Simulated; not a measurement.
# AlH₄+ (singlet): correlated methods under varied settings at distance Al1–H5 = 1.216 Å

Aim: run AlH₄+ (singlet) at one geometry under a spread of methods and options, and see what each costs and gives.

Computed with an electronic-structure code, Gaussian basis. Level: the settings change from run to run.

47 further runs of the same task are left out: 33 for a known fault of the program, 9 that didn't finish, 5 set aside as unsound or not needed.

### Step 1. The system

The geometry derives from a PBE0/def2-TZVP stationary point (not a proven minimum). One bond is set to the value named and the two fragments are kept rigid.

5 atoms, charge 1, spin multiplicity 1.

Atoms are counted from 1 here; the program's logs count them from 0.

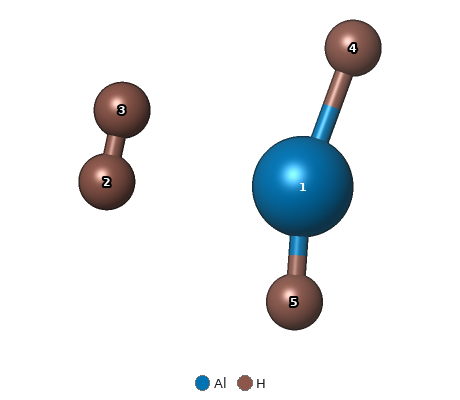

The geometry (aluminium blue, hydrogen brown); atoms are numbered from 1 in the order of the file.

### Step 2. CCSDT on RHF/cc-pVDZ

in.yaml reads:

```yaml
crystal:
  periodic: [false, false, false]
  atoms:
    - {symbol: Al, position_ang: [0.000000, -0.010816, -0.120140]}
    - {symbol: H, position_ang: [0.000000, -0.395609, 1.920910]}
    - {symbol: H, position_ang: [0.000000, 0.373977, 1.920910]}
    - {symbol: H, position_ang: [-0.000002, 1.526119, -0.336291]}
    - {symbol: H, position_ang: [0.000001, -1.214965, -0.289490]}
basis:
  gaussian: {orbitals: cc-pVDZ}
total_charge: 1
magnetization: {spin_polarized: false}
correlation: {method: ccsdt, electrons: valence}
scf: {omitted_lower_state_checks: [cluster_reference]}
```

Launch:

```console
$ dft run in.yaml --threads 1 --pin off --events-out ev --progress --plain --max-ram 2393MiB
```

Output:

```text
Functional definition: HF
  name "HF"
  cite "Fock, Z. Phys. 61, 126 (1930) doi:10.1007/BF01340294"
  parent pbe
  exchange = exact_x
  correlation = 0
these checks for a lower state are left out or cut short: cluster_reference
698 factors; integrals over basis functions are off by at most 2.2e-7 eV
mean field evaluation 1: about -6635.4843 eV, gradient 8.8e0 eV
mean field evaluation 2: about -6635.4848 eV, gradient 8.8e0 eV
mean field evaluation 4: about -6635.9186 eV, gradient 1.6e-1 eV
mean field evaluation 8: about -6635.9187 eV, gradient 1.4e-4 eV
mean field -6635.91871977 eV, -243.8655149644 hartree, gradient 3.0e-6 eV, S^2 0.000000; 0 other end points of the search recorded, 0 dependent functions left out
5 core orbitals not correlated: weight in the atoms' cores, before any rotation towards them, 1.000 or more for the frozen orbitals, at most 0.000 for the correlated occupied ones
reference -6635.91871977 eV, -243.8655149644 hartree; 3, 3 occupied and 30, 30 virtual orbitals, 698 factors
second order -2.17446931 eV of doubles, -0.00000000 eV of singles
cycle   1  -2.66818607 eV  change   -4.9e-1 eV  update   5.0e-2
cycle   2  -2.88010936 eV  change   -2.1e-1 eV  update   1.8e-2
cycle   3  -2.88663945 eV  change   -6.5e-3 eV  update   4.4e-3
cycle   4  -2.88823696 eV  change   -1.6e-3 eV  update   1.7e-3
cycle   5  -2.88801607 eV  change    2.2e-4 eV  update   5.2e-4
cycle   6  -2.88792404 eV  change    9.2e-5 eV  update   1.7e-4
cycle   7  -2.88797773 eV  change   -5.4e-5 eV  update   5.7e-5
cycle   8  -2.88799237 eV  change   -1.5e-5 eV  update   1.7e-5
cycle   9  -2.88798523 eV  change    7.1e-6 eV  update   4.5e-6
cycle  10  -2.88798459 eV  change    6.4e-7 eV  update   1.5e-6
cycle  11  -2.88798445 eV  change    1.4e-7 eV  update   5.5e-7
Total energy: -6638.80670423 eV, -243.9716464356 hartree
Checks for a lower state left out: cluster_reference
```

It took 0.66 s on 1 thread of Arm Neoverse V2, shared host.

From the report: correlation -2.8880 eV; T1 0.008; largest double amplitude 0.06.

### Step 3. BCCD(T) on RHF/6-31++G**

in.yaml: that of step 2 with these lines changed.

```diff
@@ -9,6 +9,6 @@
 basis:
-  gaussian: {orbitals: cc-pVDZ}
+  gaussian: {orbitals: "6-31++G**"}
 total_charge: 1
 magnetization: {spin_polarized: false}
-correlation: {method: ccsdt, electrons: valence}
-scf: {omitted_lower_state_checks: [cluster_reference]}
+correlation: {method: bccd_t, electrons: all}
+accuracy: high
```

The command is unchanged.

Output:

```text
Functional definition: HF
  name "HF"
  cite "Fock, Z. Phys. 61, 126 (1930) doi:10.1007/BF01340294"
  parent pbe
  exchange = exact_x
  correlation = 0
905 factors; integrals over basis functions are off by at most 3.7e-9 eV
mean field evaluation 1: about -6635.0517 eV, gradient 9.3e0 eV
mean field evaluation 2: about -6635.0535 eV, gradient 9.3e0 eV
mean field evaluation 4: about -6635.5425 eV, gradient 1.7e-1 eV
mean field evaluation 8: about -6635.5424 eV, gradient 3.3e-5 eV
mean field -6635.54242037 eV, -243.8516862165 hartree, gradient 8.8e-8 eV, S^2 0.000000; 0 other end points of the search recorded, 0 dependent functions left out
reference -6635.54242037 eV, -243.8516862165 hartree; 8, 8 occupied and 39, 39 virtual orbitals, 905 factors
second order -2.42113760 eV of doubles, -0.00000000 eV of singles
cycle   1  -2.85623023 eV  change   -4.4e-1 eV  update   4.5e-2
cycle   2  -3.02353457 eV  change   -1.7e-1 eV  update   1.6e-2
cycle   3  -3.02481204 eV  change   -1.3e-3 eV  update   3.4e-3
cycle   4  -3.02462307 eV  change    1.9e-4 eV  update   1.0e-3
cycle   5  -3.02448480 eV  change    1.4e-4 eV  update   3.1e-4
cycle   6  -3.02444551 eV  change    3.9e-5 eV  update   7.8e-5
cycle   7  -3.02446758 eV  change   -2.2e-5 eV  update   2.0e-5
cycle   8  -3.02447257 eV  change   -5.0e-6 eV  update   5.4e-6
cycle   9  -3.02447081 eV  change    1.8e-6 eV  update   1.3e-6
cycle  10  -3.02447098 eV  change   -1.7e-7 eV  update   3.5e-7
cycle  11  -3.02447098 eV  change    1.5e-9 eV  update   1.1e-7
cycle  12  -3.02447100 eV  change   -1.6e-8 eV  update   3.4e-8
cycle  13  -3.02447100 eV  change   -7.8e-9 eV  update   1.6e-8
cycle  14  -3.02447099 eV  change    1.2e-8 eV  update   1.2e-8
cycle  15  -3.02447094 eV  change    5.0e-8 eV  update   6.1e-8
cycle  16  -3.02447093 eV  change    1.6e-8 eV  update   1.8e-8
cycle  17  -3.02447092 eV  change    3.7e-9 eV  update   4.6e-9
cycle  18  -3.02447092 eV  change  -1.7e-11 eV  update   1.2e-9
perturbative correction -0.02719551 eV, -0.0009994167 hartree
Total energy: -6638.59408681 eV, -243.9638328895 hartree
```

Wall time 1.4 s (1 thread of Arm Neoverse V2, shared host).

From the report: correlation -3.0517 eV; largest double amplitude 0.05.

### Step 4. BCCD(T) on RHF/cc-pVDZ

in.yaml: that of step 3 with these lines changed.

```diff
@@ -9,3 +9,3 @@
 basis:
-  gaussian: {orbitals: "6-31++G**"}
+  gaussian: {orbitals: cc-pVDZ, point_charges: [{charge: 1.00, position_ang: [2.850, -0.957, 0.473]}]}
 total_charge: 1
@@ -14 +14,2 @@
 accuracy: high
+scf: {lower_state_search: full}
```

The command is unchanged.

Output:

```text
Functional definition: HF
  name "HF"
  cite "Fock, Z. Phys. 61, 126 (1930) doi:10.1007/BF01340294"
  parent pbe
  exchange = exact_x
  correlation = 0
814 factors; integrals over basis functions are off by at most 3.8e-9 eV
mean field evaluation 1: about -6630.8215 eV, gradient 8.7e0 eV
mean field evaluation 2: about -6630.8219 eV, gradient 8.7e0 eV
mean field evaluation 4: about -6631.2425 eV, gradient 1.6e-1 eV
mean field evaluation 8: about -6631.2424 eV, gradient 2.3e-4 eV
mean field evaluation 16: about -6631.2422 eV, gradient 1.7e-1 eV
mean field -6631.24241385 eV, -243.6936638913 hartree, gradient 6.4e-9 eV, S^2 0.000000; 0 other end points of the search recorded, 0 dependent functions left out
reference -6631.24241385 eV, -243.6936638913 hartree; 8, 8 occupied and 30, 30 virtual orbitals, 814 factors
second order -2.33123575 eV of doubles, -0.00000000 eV of singles
cycle   1  -2.82827476 eV  change   -5.0e-1 eV  update   5.0e-2
cycle   2  -3.02317529 eV  change   -1.9e-1 eV  update   1.7e-2
cycle   3  -3.02441515 eV  change   -1.2e-3 eV  update   3.9e-3
cycle   4  -3.02430397 eV  change    1.1e-4 eV  update   1.2e-3
cycle   5  -3.02415058 eV  change    1.5e-4 eV  update   4.0e-4
cycle   6  -3.02409148 eV  change    5.9e-5 eV  update   1.2e-4
cycle   7  -3.02412926 eV  change   -3.8e-5 eV  update   4.4e-5
cycle   8  -3.02413482 eV  change   -5.6e-6 eV  update   1.8e-5
cycle   9  -3.02412722 eV  change    7.6e-6 eV  update   5.6e-6
cycle  10  -3.02412920 eV  change   -2.0e-6 eV  update   1.6e-6
cycle  11  -3.02412903 eV  change    1.7e-7 eV  update   4.7e-7
cycle  12  -3.02412903 eV  change    1.6e-9 eV  update   1.3e-7
cycle  13  -3.02412892 eV  change    1.1e-7 eV  update   4.5e-8
cycle  14  -3.02412890 eV  change    1.5e-8 eV  update   2.0e-8
cycle  15  -3.02412889 eV  change    9.3e-9 eV  update   1.3e-8
cycle  16  -3.02412875 eV  change    1.5e-7 eV  update   7.5e-8
cycle  17  -3.02412870 eV  change    4.1e-8 eV  update   2.2e-8
cycle  18  -3.02412869 eV  change    1.1e-8 eV  update   4.6e-9
cycle  19  -3.02412869 eV  change    1.6e-9 eV  update   1.2e-9
cycle  20  -3.02412869 eV  change   4.3e-10 eV  update  3.6e-10
perturbative correction -0.02752455 eV, -0.0010115086 hartree
Total energy: -6634.29406709 eV, -243.8058100795 hartree
```

Run time: 1.1 s. Hardware: 1 thread of Arm Neoverse V2, shared host.

From the report: correlation -3.0517 eV; largest double amplitude 0.05.

### Step 5. CCSD(T)/def2-mTZVP

in.yaml: that of step 4 with these lines changed.

```diff
@@ -9,7 +9,6 @@
 basis:
-  gaussian: {orbitals: cc-pVDZ, point_charges: [{charge: 1.00, position_ang: [2.850, -0.957, 0.473]}]}
+  gaussian: {orbitals: def2-mTZVP}
 total_charge: 1
-magnetization: {spin_polarized: false}
-correlation: {method: bccd_t, electrons: all}
-accuracy: high
-scf: {lower_state_search: full}
+magnetization: {spin_polarized: true, initial_magnetization: 0}
+hamiltonian: {xc: {name: r2SCAN}}
+correlation: {method: ccsd_t, electrons: valence}
```

The command is unchanged.

Output:

```text
Functional definition: r2SCAN
  name "r2SCAN"
  cite "Furness, Kaplan, Ning, Perdew & Sun, J. Phys. Chem. Lett. 11, 8208 (2020) doi:10.1021/acs.jpclett.0c02405"
  cite "Furness, Kaplan, Ning, Perdew & Sun, J. Phys. Chem. Lett. 11, 9248 (2020) doi:10.1021/acs.jpclett.0c03077"
  parent r2scan
  parameter k0 = 0.174
  parameter k1 = 0.065
  parameter a1 = 4.9479
  exchange = r2scan_x(k0 = k0, k1 = k1, a1 = a1)
  correlation = r2scan_c
340 factors; integrals over basis functions are off by at most 1.5e-3 eV
mean field evaluation 1: about -6649.3643 eV, gradient 1.1e1 eV
mean field evaluation 2: about -6649.3535 eV, gradient 1.1e1 eV
mean field evaluation 4: about -6650.1480 eV, gradient 6.5e-1 eV
mean field evaluation 8: about -6650.1492 eV, gradient 5.1e-3 eV
mean field -6650.14917503 eV, -244.3884745493 hartree, gradient 4.4e-6 eV, S^2 0.000000; 0 other end points of the search recorded, 0 dependent functions left out
5 core orbitals not correlated: weight in the atoms' cores, before any rotation towards them, 1.000 or more for the frozen orbitals, at most 0.000 for the correlated occupied ones
reference -6635.56377525 eV, -243.8524709938 hartree; 3, 3 occupied and 26, 26 virtual orbitals, 340 factors
second order -1.57480354 eV of doubles, -0.08230550 eV of singles
cycle   1  -1.99245467 eV  change   -3.4e-1 eV  update   4.4e-2
cycle   2  -2.14391021 eV  change   -1.5e-1 eV  update   1.6e-2
cycle   3  -2.14770824 eV  change   -3.8e-3 eV  update   3.3e-3
cycle   4  -2.14815260 eV  change   -4.4e-4 eV  update   1.1e-3
cycle   5  -2.14810560 eV  change    4.7e-5 eV  update   3.5e-4
cycle   6  -2.14806461 eV  change    4.1e-5 eV  update   8.3e-5
cycle   7  -2.14807997 eV  change   -1.5e-5 eV  update   2.1e-5
cycle   8  -2.14808365 eV  change   -3.7e-6 eV  update   5.4e-6
perturbative correction -0.01735511 eV, -0.0006377887 hartree
Total energy: -6637.72921401 eV, -243.9320494005 hartree
```

It took 1.5 s on 1 thread of Arm Neoverse V2, shared host.

From the report: ⟨S²⟩ of the determinant 0.000 (pure singlet: 0.00); correlation -2.1654 eV; T1 0.013; largest double amplitude 0.06. The orbitals are Kohn-Sham ones, so correlation energy and T1 don't compare with those on Hartree-Fock orbitals.

### Step 6. CISD/x2c-TZVPPall

in.yaml: that of step 5 with these lines changed.

```diff
@@ -9,6 +9,4 @@
 basis:
-  gaussian: {orbitals: def2-mTZVP}
+  gaussian: {orbitals: x2c-TZVPPall}
 total_charge: 1
-magnetization: {spin_polarized: true, initial_magnetization: 0}
-hamiltonian: {xc: {name: r2SCAN}}
-correlation: {method: ccsd_t, electrons: valence}
+correlation: {active_space: {ras: {orbitals: [3, 0, 90], electrons: 6, max_holes: 2, max_particles: 2}, fixed_orbitals: true}}
```

Same command.

Output:

```text
Functional definition: HF
  name "HF"
  cite "Fock, Z. Phys. 61, 126 (1930) doi:10.1007/BF01340294"
  parent pbe
  exchange = exact_x
  correlation = 0
541 factors; integrals over basis functions are off by at most 1.4e-3 eV
mean field evaluation 1: about -6647.5680 eV, gradient 1.0e1 eV
mean field evaluation 2: about -6647.5683 eV, gradient 1.0e1 eV
mean field evaluation 4: about -6648.0899 eV, gradient 2.4e-1 eV
mean field evaluation 8: about -6648.0900 eV, gradient 3.8e-4 eV
mean field -6648.09002589 eV, -244.3128022141 hartree, gradient 1.1e-6 eV, S^2 0.000000; 0 other end points of the search recorded, 0 dependent functions left out
reference -6648.09002589 eV, -244.3128022141 hartree; 8, 8 occupied and 90, 90 virtual orbitals, 541 factors
state -6651.23648989 eV, -244.4284326334 hartree
Total energy: -6651.23648989 eV, -244.4284326334 hartree
Relativity: scalar
```

Wall time 3.5 s (1 thread of Arm Neoverse V2, shared host); peak memory 0.46 GiB.

From the report: 54,841 determinants.

(Part 1 of 2 ends here.)
